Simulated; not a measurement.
# EuPtGe3: the cost of one run

Method: DFT PBE+U (U_eff = 6 eV on Eu 4f), scalar-relativistic, plane waves, PAW.

### Step 1. The system as given

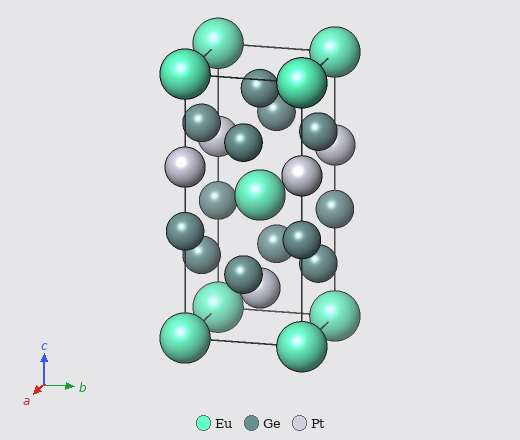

Start, viewed slightly off an axis; europium green, germanium teal, platinum light grey. Atoms on the faces are drawn again on the opposite ones. The cell drawn here is the conventional one.

Coordinates:

```xyz
5
Lattice="-2.2317 2.2317 5.0312 2.2317 -2.2317 5.0312 2.2317 2.2317 -5.0312" Properties=species:S:1:pos:R:3 pbc="T T T"
Eu    0.0000    0.0000    0.0000
Ge    0.0000    0.0000    4.0703
Ge    0.0000    2.2317    2.5849
Ge    2.2317    0.0000    2.5849
Pt    0.0000    0.0000    6.5156
```

The moments start at Eu 7.00 μB.

### Step 2. First run, at the start cell

input.yaml

```yaml
crystal:
  lattice:
    - [-2.23165, 2.23165, 5.03125]
    - [2.23165, -2.23165, 5.03125]
    - [2.23165, 2.23165, -5.03125]
  atoms:
    - { symbol: Eu, position: [0.0, 0.0, 0.0], spin: 7.0 }
    - { symbol: Ge, position: [0.4045, 0.4045, 0.0] }
    - { symbol: Ge, position: [0.75688, 0.25688, 0.5] }
    - { symbol: Ge, position: [0.25688, 0.75688, 0.5] }
    - { symbol: Pt, position: [0.64751, 0.64751, 0.0] }
basis:
  ecutwfc: 420
  ecutrho_ratio: 4
kpoints:
  mp_grid: { grid: [4, 4, 4] }
hamiltonian:
  xc: pbe
  hubbard: { sites: [{ species: Eu, l: f, u_eff: 6.0 }] }
scf:
  occupations: { method: gaussian, width: 0.05 }
output:
  forces: true
  stress: true
  eigenvalues: true
  populations: true
  hubbard: { sites: [{ species: Eu, l: f }] }
magnetization:
  spin_polarized: true
```

Started as:

```bash
dft run input.yaml --threads 4 --pin off --max-ram 10240MiB --backend cpu --events-out ev --progress --plain --runs-dir out
```

What time and memory should one allow on 4 threads of Intel Xeon Platinum 8488C (Sapphire Rapids), shared host?

About 6.8 s, with a peak of 0.65 GiB.
